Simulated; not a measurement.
# AlGaN2: a line through an energy map

How does the energy of AlGaN2 (P-4m2, No. 115; 4 atoms in the cell) vary with equal normal strain along x, y and z, at equal engineering shear yz, xz and xy = 5.5 %?

Program: an electronic-structure code. Level of theory: DFT LDA, scalar-relativistic, plane waves, PAW. These are calculated values, not measurements.

3 further runs of the same task are left out: 3 set aside as unsound or not needed.

**1. The system as given**

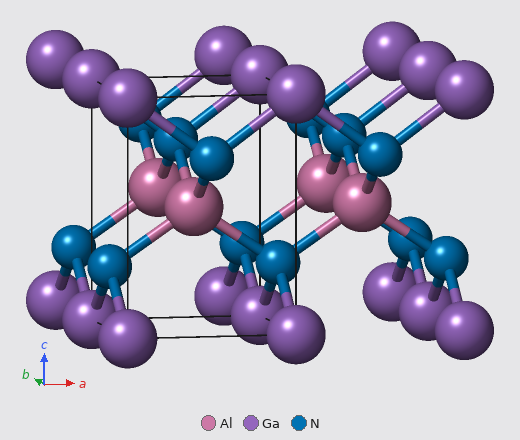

Start, viewed slightly off an axis; aluminium pink, gallium purple, nitrogen blue. 2×2×1 cells are drawn. Atoms on the faces are drawn again on the opposite ones.

As a file:

```xyz
4
Lattice="3.1152 0.0000 0.0000 0.0000 3.1152 0.0000 0.0000 0.0000 4.3839" Properties=species:S:1:pos:R:3 pbc="T T T"
Al    1.5576    1.5576    2.1920
Ga    0.0000    0.0000    0.0000
N     1.5576    0.0000    3.2444
N     0.0000    1.5576    1.1395
```

It goes back to an entry of the Materials Project, which need not be the stable form.

It is the result of an earlier relaxation at this level (volume 10.64 Å³/atom; gap on the mesh: 3.06 eV).

**2. Plan of the line**

The energy is mapped over two homogeneous strains (x along [1 0 0], y along [0 1 0], z along [0 0 1] of the conventional cell).

The axes are (1) equal engineering shear yz, xz and xy: 5 values from −11.0 %; (2) equal normal strain along x, y and z: 5 values from −3.0 %.

Relaxed at each point: the atoms inside the fixed cell. Energies count from the relaxed crystal. Points are written as (first, second).

**3. Grid point (5.5 %, −3.0 %)**

input.yaml reads:

```yaml
crystal:
  lattice:
    - [3.0217565093, 0.0856683546, 0.0856683546]
    - [0.0856683546, 3.0217565093, 0.0856683546]
    - [0.1205583211, 0.1205583211, 4.2524207801]
  atoms:
    - { symbol: Al, position: [0.5, 0.5, 0.5] }
    - { symbol: Ga, position: [0.0, 0.0, 0.0] }
    - { symbol: "N", position: [0.5, 0.0, 0.740073839] }
    - { symbol: "N", position: [0.0, 0.5, 0.259926161] }
basis:
  ecutwfc: 520.0
kpoints:
  mp_grid: { grid: [8, 8, 6] }
hamiltonian:
  xc: lda
  pseudopotentials: { kind: paw, paw: { folder: soft_1 } }
scf:
  occupations: { method: gaussian, width: 0.05 }
output:
  forces: true
  stress: true
  eigenvalues: true
relax:
  adjacent_minimum: "off"
  f_tol: 0.01
  max_steps: 30
```

On the command line:

```
> dft run input.yaml --threads 1 --pin off --max-ram 2048MiB --backend cpu --events-out ev --progress --plain --runs-dir out
```

Standard output, cut to the lines that bear on the results:

```text
Warning: <dir> the record states the generating functional pbe (its physics header spells it `PBE`), which answers neither for hamiltonian.xc's functional nor for the lda family's — results may be inconsistent (PPs are generated against a specific XC)
[...]
Warning: output.stress: scf.convergence.dr2_threshold = 1e-7 eV (the SCF's general default) is looser than the 4e-10 eV advised for a printed stress (1e-10 eV for each atom of the cell: 4). What an SCF threshold leaves in a stress goes as its square root, and in the free energy as the [...]
Warning: RAYON_NUM_THREADS=1 ignored (pool sized by the plan → 1); use --threads N
[...]
Pseudopotentials: kind: paw
Pseudopotential: Al, paw, valence charge 3, recommended cutoff 420 eV (normal), <dir>
Pseudopotential: Ga, paw, valence charge 13, recommended cutoff 420 eV (normal), <dir>
Pseudopotential: N, paw, valence charge 5, recommended cutoff 420 eV (normal), <dir>
Functional definition: SPW92
[...]
Crystal: 4 atoms, lattice volume = 38.737 Å³
Basis set: ecut = 520 eV, 1051 PW (Γ)
Bands: 17, of which v1, the nominal top of the filled ones, is band 13 counted from 1 (12 counted from 0)
Symmetry: 2 space group operations
Space group: C2 (ITA 5), of the structure as read, at distance tolerance 3.4e-5 Å
k-points: 114 of 384 (time reversal used)
[...]
SCF iter   1: F=—  HF=-4973.918945 eV  |F-HF|=—  |Δ(HF+E_count)|=         —  Δρ=1.41e-1  dr2=7.45e0  ethr=3.10e-3  ⟨swp⟩=5.4  Hψ=9508  notcnv=0
[...]
relax step   1: F+E_penalty+E_count = -4971.41239024 eV  Δ(F+E_penalty+E_count) = +0.000e0 eV  max|allowed force component| = 8.985e-1 eV/Å  Δτ_max = 0.0000 Å  (7 SCF iters, dr2 threshold 2.50e-6 eV, accepted)
[...]
relax step   4: F+E_penalty+E_count = -4971.49451529 eV  Δ(F+E_penalty+E_count) = -5.549e-5 eV  max|allowed force component| = 2.665e-2 eV/Å  Δτ_max = 0.0023 Å  (6 SCF iters, dr2 threshold 1.18e-7 eV, accepted)
[...]
relax step   5: F+E_penalty+E_count = -4971.49453815 eV  Δ(F+E_penalty+E_count) = -2.287e-5 eV  max|allowed force component| = 3.052e-4 eV/Å  Δτ_max = 0.0009 Å  (6 SCF iters, accepted)
SCF converged after 6 iterations
Free energy (F): -4971.494538 eV
[...]
E sigma→0 (E₀):  -4971.494538 eV
Fermi energy:    11.218439 eV
[...]
--- Forces (eV/Å), atoms counted from 1 ---
  atom   1  Al    -0.00030571     0.00030571     0.00000000
  atom   2  Ga     0.00018306    -0.00018306     0.00000000
  atom   3  N      0.00027437     0.00015365     0.00003505
  atom   4  N     -0.00015365    -0.00027437    -0.00003505
[...]
--- Stress (GPa, compression-positive) ---
       22.277539      -2.810467      -9.586711
       -2.810467      22.277539      -9.586711
       -9.586710      -9.586710      23.365194
  P = ⅓ Tr σ = 22.6401 GPa (226.401 kbar)
--- Band table (eV; the first three rows and the last of 114) ---
  k-point 0: bands = ["-6.5571", "-4.7251", "-3.4813", "-3.4785", "-3.4326", "-3.1951", "-1.9305", "3.7429", "7.1088", "7.1256", "9.2145", "9.8224", "9.8652", "13.2963", "13.3463", "17.8158", "20.9005"]
[...]
--- Relaxed structure (5 steps of the walk, 5 accepted, 0 SCFs on fresh bases) ---
  F+E_penalty+E_count = -4971.49453815 eV   max|allowed force component| = 3.052e-4 eV/Å
  atoms:
    - { symbol: Al, position: [0.49428353777247525, 0.5057164622275246, 0.5] }
    - { symbol: Ga, position: [-0.010686297708789054, 0.010686297708789054, -1.3460435070223172e-18] }
    - { symbol: N, position: [0.506773604620927, -0.009629155315386623, 0.7398914432863913] }
    - { symbol: N, position: [0.00962915531538663, 0.4932263953790729, 0.2601085567136087] }
```

Run time: 32 s. Hardware: 1 thread of AMD EPYC 7R43 (Zen 3), shared host; peak memory 0.47 GiB.

The steps of the relaxation:

```csv
step,E - E(step 1) (eV/cell),largest force component (eV/Å)
1,0.0000,0.8985
2,-0.0417,0.6353
3,-0.0821,0.0434
4,-0.0821,0.0266
5,-0.0821,0.0003
```

Step 1 is the start.

Energy on the map's scale: 102 meV/atom.

**4. Point (5.5 %, −1.5 %)**

input.yaml: that of step 3 with these lines changed.

```diff
@@ -2,5 +2,5 @@
   lattice:
-    - [3.0217565093, 0.0856683546, 0.0856683546]
-    - [0.0856683546, 3.0217565093, 0.0856683546]
-    - [0.1205583211, 0.1205583211, 4.2524207801]
+    - [3.0684847028, 0.0856683546, 0.0856683546]
+    - [0.0856683546, 3.0684847028, 0.0856683546]
+    - [0.1205583211, 0.1205583211, 4.3181798644]
   atoms:
```

On the command line:

```
> dft run input.yaml --threads 1 --pin off --max-ram 2048MiB --backend cpu --events-out ev --progress --plain --runs-dir out
```

Standard output, cut to the lines that bear on the results:

```text
Warning: <dir> the record states the generating functional pbe (its physics header spells it `PBE`), which answers neither for hamiltonian.xc's functional nor for the lda family's — results may be inconsistent (PPs are generated against a specific XC)
[...]
Warning: output.stress: scf.convergence.dr2_threshold = 1e-7 eV (the SCF's general default) is looser than the 4e-10 eV advised for a printed stress (1e-10 eV for each atom of the cell: 4). What an SCF threshold leaves in a stress goes as its square root, and in the free energy as the [...]
Warning: RAYON_NUM_THREADS=1 ignored (pool sized by the plan → 1); use --threads N
[...]
[... 5 set-up lines as earlier in the session ...]
[...]
Crystal: 4 atoms, lattice volume = 40.565 Å³
Basis set: ecut = 520 eV, 1099 PW (Γ)
Bands: 17, of which v1, the nominal top of the filled ones, is band 13 counted from 1 (12 counted from 0)
[...]
E sigma→0 (E₀):  -4971.684698 eV
Fermi energy:    10.561933 eV
[...]
--- Forces (eV/Å), atoms counted from 1 ---
  atom   1  Al    -0.00003167     0.00003167     0.00000000
  atom   2  Ga    -0.00012743     0.00012743    -0.00000000
  atom   3  N      0.00038814     0.00024191    -0.00015397
  atom   4  N     -0.00024191    -0.00038814     0.00015397
[...]
--- Stress (GPa, compression-positive) ---
        9.989832      -3.082322      -9.332911
       -3.082322       9.989832      -9.332911
       -9.332910      -9.332910      11.072915
  P = ⅓ Tr σ = 10.3509 GPa (103.509 kbar)
--- Band table (eV; the first three rows and the last of 114) ---
  k-point 0: bands = ["-6.8437", "-5.2202", "-4.1039", "-4.0976", "-4.0535", "-3.8515", "-2.5493", "3.2569", "6.5713", "6.5813", "8.6097", "9.1625", "9.1952", "12.3452", "12.5967", "16.9191", "19.9193"]
[...]
--- Relaxed structure (5 steps of the walk, 5 accepted, 0 SCFs on fresh bases) ---
  F+E_penalty+E_count = -4971.68469821 eV   max|allowed force component| = 3.914e-4 eV/Å
  atoms:
    - { symbol: Al, position: [0.4947799635202842, 0.5052200364797157, 0.5000000000000001] }
    - { symbol: Ga, position: [-0.009140659230703419, 0.009140659230703417, -5.176617269986074e-19] }
    - { symbol: N, position: [0.5060382660038109, -0.008322429706608361, 0.7400332056894431] }
    - { symbol: N, position: [0.008322429706608363, 0.49396173399618903, 0.2599667943105571] }
```

Run time: 37 s. Hardware: 1 thread of AMD EPYC 7R43 (Zen 3), shared host; peak memory 0.48 GiB.

Step by step:

```csv
step,E - E(step 1) (eV/cell),largest force component (eV/Å)
1,0.0000,0.7178
2,-0.0291,0.5045
3,-0.0574,0.0326
4,-0.0574,0.0324
5,-0.0574,0.0004
```

Step 1 is the start.

Energy on the map's scale: 55 meV/atom.

**5. Point (5.5 %, 0.0 %)**

input.yaml: that of step 4 with these lines changed.

```diff
@@ -2,5 +2,5 @@
   lattice:
-    - [3.0684847028, 0.0856683546, 0.0856683546]
-    - [0.0856683546, 3.0684847028, 0.0856683546]
-    - [0.1205583211, 0.1205583211, 4.3181798644]
+    - [3.1152128962, 0.0856683546, 0.0856683546]
+    - [0.0856683546, 3.1152128962, 0.0856683546]
+    - [0.1205583211, 0.1205583211, 4.3839389486]
   atoms:
```

On the command line:

```
> dft run input.yaml --threads 1 --pin off --max-ram 2048MiB --backend cpu --events-out ev --progress --plain --runs-dir out
```

Standard output, cut to the lines that bear on the results:

```text
Warning: <dir> the record states the generating functional pbe (its physics header spells it `PBE`), which answers neither for hamiltonian.xc's functional nor for the lda family's — results may be inconsistent (PPs are generated against a specific XC)
[...]
Warning: output.stress: scf.convergence.dr2_threshold = 1e-7 eV (the SCF's general default) is looser than the 4e-10 eV advised for a printed stress (1e-10 eV for each atom of the cell: 4). What an SCF threshold leaves in a stress goes as its square root, and in the free energy as the [...]
Warning: RAYON_NUM_THREADS=1 ignored (pool sized by the plan → 1); use --threads N
[...]
[... 5 set-up lines as earlier in the session ...]
[...]
Crystal: 4 atoms, lattice volume = 42.449 Å³
Basis set: ecut = 520 eV, 1133 PW (Γ)
Bands: 17, of which v1, the nominal top of the filled ones, is band 13 counted from 1 (12 counted from 0)
[...]
E sigma→0 (E₀):  -4971.749204 eV
Fermi energy:    9.939962 eV
[...]
--- Forces (eV/Å), atoms counted from 1 ---
  atom   1  Al     0.00017115    -0.00017115     0.00000000
  atom   2  Ga    -0.00014874     0.00014874    -0.00000000
  atom   3  N      0.00021742     0.00023204    -0.00001427
  atom   4  N     -0.00023204    -0.00021742     0.00001427
[...]
--- Stress (GPa, compression-positive) ---
       -0.128957      -3.253733      -8.907807
       -3.253733      -0.128957      -8.907807
       -8.907806      -8.907806       0.951993
  P = ⅓ Tr σ = 0.2314 GPa (2.314 kbar)
--- Band table (eV; the first three rows and the last of 114) ---
  k-point 0: bands = ["-7.1146", "-5.6982", "-4.7044", "-4.6950", "-4.6539", "-4.4822", "-3.1369", "2.7996", "6.0651", "6.0694", "8.0409", "8.5404", "8.5584", "11.3935", "11.9387", "16.0550", "18.9841"]
[...]
--- Relaxed structure (6 steps of the walk, 5 accepted, 0 SCFs on fresh bases) ---
  F+E_penalty+E_count = -4971.74920389 eV   max|allowed force component| = 2.340e-4 eV/Å
  atoms:
    - { symbol: Al, position: [0.495401966075609, 0.5045980339243911, 0.5000000000000001] }
    - { symbol: Ga, position: [-0.007621498865554897, 0.007621498865554895, 4.6400662601262237e-20] }
    - { symbol: N, position: [0.5051566525166934, -0.007062880273252688, 0.7401108825727561] }
    - { symbol: N, position: [0.007062880273252683, 0.49484334748330666, 0.2598891174272441] }
```

Wall time 42 s (1 thread of AMD EPYC 7R43 (Zen 3), shared host); peak memory 0.48 GiB.

The steps of the relaxation:

| step | energy from step 1 (eV/cell) | largest force component (eV/Å) |
| --- | --- | --- |
| 1 | 0.0000 | 0.5599 |
| 2 | -0.0190 | 0.3908 |
| 3 | -0.0379 | 0.0123 |
| 4 | -0.0379 | 0.0123 |
| 5 | -0.0379 | 0.0169 |
| 6 | -0.0379 | 0.0002 |

Step 1 is the start. Step 5 was tried and not accepted.

Energy on the map's scale: 39 meV/atom.

(Continued in part 2 of 2.)
